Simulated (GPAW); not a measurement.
**GaAs (F-43m): changed settings of a GW run in GPAW**

A base run on GaAs (F-43m), then changed inputs.

Method: PBE and many-body steps on it, plane waves, in GPAW 26.7.0.

### Step 1. Set-up

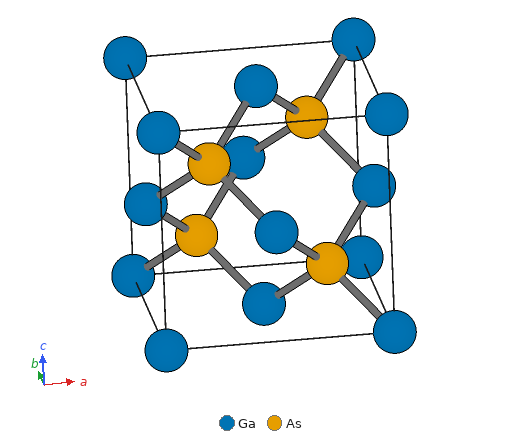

Start, viewed slightly off an axis; gallium blue, arsenic orange. This picture shows the conventional cell, with its axes. Bonds to atoms that aren't drawn are left out. Some periodic images of atoms are drawn too.

As a file:

```cif
data_structure
_symmetry_space_group_name_H-M 'P 1'
_symmetry_Int_Tables_number 1
_cell_length_a 3.9978
_cell_length_b 3.9978
_cell_length_c 3.9978
_cell_angle_alpha 60.000
_cell_angle_beta 60.000
_cell_angle_gamma 60.000
_cell_volume 45.18
loop_
_atom_site_label
_atom_site_type_symbol
_atom_site_fract_x
_atom_site_fract_y
_atom_site_fract_z
_atom_site_occupancy
Ga1 Ga 0.00000 0.00000 0.00000 1
As2 As 0.25000 0.25000 0.25000 1
```

The cell and positions come from the Crystallography Open Database and are kept as given unless a step says otherwise.

### Step 2. Base

This step: GPAW 26.7.0; G0W0 on PBE, plane waves, PAW.

G0W0 replaces the xc potential by the self-energy, built once from these orbitals. Only a window of levels is corrected, while the sums run over the empty bands that the input names.

Contents of run.py:

```python
import json
import numpy as np
from gpaw.mpi import world
from gpaw.response.g0w0 import G0W0

gw = G0W0('full.gpw',
    filename='gw',
    kpts=[0],
    bands=(2, 6),
    ecut=105,
    nbands=110,
    integrate_gamma='WS',
    ppa=True)
gw.calculate()
res = {mode: {k: v for k, v in r.items() if k != 'sigma_eskwn'}
       for mode, r in gw.all_results.items()}

if world.rank == 0:
    with open('result.json', 'w') as f:
        json.dump(res, f, default=lambda x: x.tolist())
```

Started as:

```sh
$ mpirun -n 4 gpaw python run.py
```

Numbers of over 12 decimals in the logs are rounded to 6 here.

What it wrote:

```text
Using integrator: PointIntegrator
FrequencyGridDescriptor(from 0.000+0.000j to 0.000+27.211j eV, 2 points)
Nonperiodic BCs:  [False False False]
Using integrator: PointIntegrator
FrequencyGridDescriptor(from 0.000+0.000j to 0.000+27.211j eV, 2 points)
Nonperiodic BCs:  [False False False]
  ___  _ _ _
 |   || | | |
 | | || | | |
 |__ ||_____|
 |___|

BZ k-points: Symmetries present (total): 24

  [... matrices ...]
216 k-points: 6 x 6 x 6 Monkhorst-Pack grid + [1/12,1/12,1/12]
16 k-points in the irreducible part of the Brillouin zone
       k-points in crystal coordinates                weights
   0:     0.00000000    0.00000000    0.00000000          1/216
   1:     0.16666667    0.16666667    0.00000000          6/216
   2:     0.16666667    0.16666667    0.16666667          8/216
   3:     0.33333333    0.16666667    0.16666667         12/216
   4:     0.33333333    0.33333333   -0.33333333         12/216
   5:     0.33333333    0.33333333    0.00000000          6/216
   6:     0.33333333    0.33333333    0.16666667         24/216
   7:     0.33333333    0.33333333    0.33333333          8/216
   8:     0.50000000    0.33333333   -0.33333333         24/216
   9:     0.50000000    0.33333333   -0.16666667         12/216
          ...
  15:     0.50000000    0.50000000    0.50000000          4/216

Distributing spins, k-points and bands (1 x 1 x 4) over 4 processes
Number of blocks: 1

Quasi particle states:
k-points (IBZ indices): [0]
Band range: (2, 6)
  [... matrices ...]
Computational parameters:
Plane wave cut-off: 105 eV
Number of bands: 110
Coulomb cutoff: None
Broadening: 0.1 eV

fxc modes: GW
Kernel: RPA
Using Godby-Needs plasmon-pole approximation:
  Fitting energy: i*E0, E0 = 1.000 Hartree
Summing all q:

Calculating screened Coulomb potential
No Coulomb truncation
FrequencyGridDescriptor(from 0.000+0.000j to 0.000+27.211j eV, 2 points)
Removing empty qpoint cache files...

Calculating chi0 body with:
    Ground state adapter containing:
    Number of spins: 1
    Number of kpoints: 216
    Number of irreducible kpoints: 16
    Number of completely occupied states: 4
    Number of partially occupied states: 4
    Occupied states memory: 0.48828125 M / cpu

    Linear response parametrization:
    q_c: [1.3877787807814457e-17, 1.3877787807814457e-17, 1.3877787807814457e-17]
    Number of frequency points: 2
    Planewave cutoff: 105.0
    Number of bands: 110
    Number of planewaves: 113
    Broadening (eta): 1e-06
    comm.size: 4
    kncomm.size: 4
    blockcomm.size: 1

    Memory estimate of potentially large arrays:
        chi0_wGG: 0.389679 M / cpu
Integrating chi0 body.

Symmetries of q_c:
    Direct symmetries (Uq -> q): 24
    Indirect symmetries (TUq -> q): 24
In total 48 allowed symmetries.

  [... matrices ...]
16 groups of equivalent kpoints. 92.592593% reduction.

Integral kind: response function
Integrating chi0 head and wings.

Symmetries of q_c:
    Direct symmetries (Uq -> q): 24
    Indirect symmetries (TUq -> q): 24
In total 48 allowed symmetries.

  [... matrices ...]
16 groups of equivalent kpoints. 92.592593% reduction.

Integral kind: response function wings

Calculating chi0 body with:
    Ground state adapter containing:
    Number of spins: 1
    Number of kpoints: 216
    Number of irreducible kpoints: 16
    Number of completely occupied states: 4
    Number of partially occupied states: 4
[... the further q-points ...]

Results:
f:      Occupation numbers
eps:     KS-eigenvalues [eV]
vxc:     KS vxc [eV]
exx:     Exact exchange [eV]
sigma:   Self-energies [eV]
dsigma:  Self-energy derivatives
Z:       Renormalization factors
qp:      QP-energies [eV]

k-point 0 (0): (0.000, 0.000, 0.000)                GW
band       f     eps     vxc     exx   sigma  dsigma       Z      qp
                                                                   GW
   2   1.000   4.921 -14.823 -16.231   0.916  -0.276   0.784   4.535
   3   1.000   4.921 -14.823 -16.231   0.916  -0.276   0.784   4.535
   4   0.000   5.508 -15.968 -12.075  -2.981  -0.260   0.793   6.231
   5   0.000   8.695 -12.103  -7.793  -3.976  -0.269   0.788   8.958
```

Elapsed: 35 s, on 4 MPI ranks of Arm Neoverse V2, shared host; peak memory 1 GiB.

This step gave:

| Item | Value |
| --- | --- |
| G0W0 gap on the points computed | 1.696 eV |
| least direct G0W0 gap on the computed points | 1.696 eV |
| Z at the valence top | 0.7839 |
| Z at the conduction bottom | 0.7933 |
| starting gap on the mesh | 0.5868 eV |
| k of the valence top | 0, 0, 0 |
| k of the conduction bottom | 0, 0, 0 |

The gap on the mesh goes from 0.59 eV to 1.70 eV, a correction of +1.11 eV.

### Step 3. Unknown kernel

This step: G0W0 with a vertex from the B3LYP kernel on PBE, plane waves, PAW.

run.py, as its differences from that of step 2:

```diff
@@ -9,6 +9,7 @@
     bands=(2, 6),
-    ecut=105,
-    nbands=110,
+    ecut=140,
+    nbands=169,
     integrate_gamma='WS',
-    ppa=True)
+    ppa=True,
+    xc='B3LYP')
 gw.calculate()
```

Started as:

```sh
$ mpirun -n 4 gpaw python run.py
```

What it wrote:

```text
Using integrator: PointIntegrator
FrequencyGridDescriptor(from 0.000+0.000j to 0.000+27.211j eV, 2 points)
Nonperiodic BCs:  [False False False]
Using integrator: PointIntegrator
FrequencyGridDescriptor(from 0.000+0.000j to 0.000+27.211j eV, 2 points)
Nonperiodic BCs:  [False False False]

--- the script ended with ---
AttributeError: 'XCFlags' object has no attribute 'xc'
```

Wall time 12 s (4 MPI ranks); peak memory 0.55 GiB.

The run stopped with an error after 12 s.

The program's words: AttributeError: 'XCFlags' object has no attribute 'xc'

The fault put into this input: unknown kernel.

### Step 4. Side by side

Times are wall times on 4 MPI ranks of Arm Neoverse V2, shared host, good to a factor of about two.

```csv
run,mesh,bands,screening cutoff (eV),DFT gap (eV),gap on the mesh (eV),direct (eV),time
base,6×6×6,110,105,0.587,1.696,1.696,35 s
```

### Step 5. Results

```json
{
 "base": "1.696 eV",
 "known limits": "not at the basis limit; no spin-orbit coupling; coarse k mesh"
}
```

In words: Bands and cutoff are finite, so the gap is not at the basis limit. The miss can reach some tenths of an eV and take either sign; the mesh is an error of its own. These stock PAW sets were not made for GW; the filled d or f shell of As and Ga lies in the frozen core, which bears on start and correction. In the G0W0 run levels were corrected at 1 k point alone, so a gap called «on the mesh» is the least over those, and an edge elsewhere would be missed. The 6×6×6 mesh is coarse for this cell, which bears on the long-range parts of exchange and screening. The many-body steps are scalar-relativistic: spin-orbit coupling is not in them.

[Paths, hosts, dates, memory and timing lines, banners, echoed tables and standing remarks are left out of the program output.]

[Logs are printed without paths, hosts, clocks, repeated set-up lines and the standing remarks that a program may print on its own settings, such as how far it seeks lower states.]

[Runs of the session that timed out or met a known fault of the program may be left out.]

[Hosts, paths, dates, database ids (printed as entryN), source tags and the programs' standing remarks are cut or masked in the printed files.]
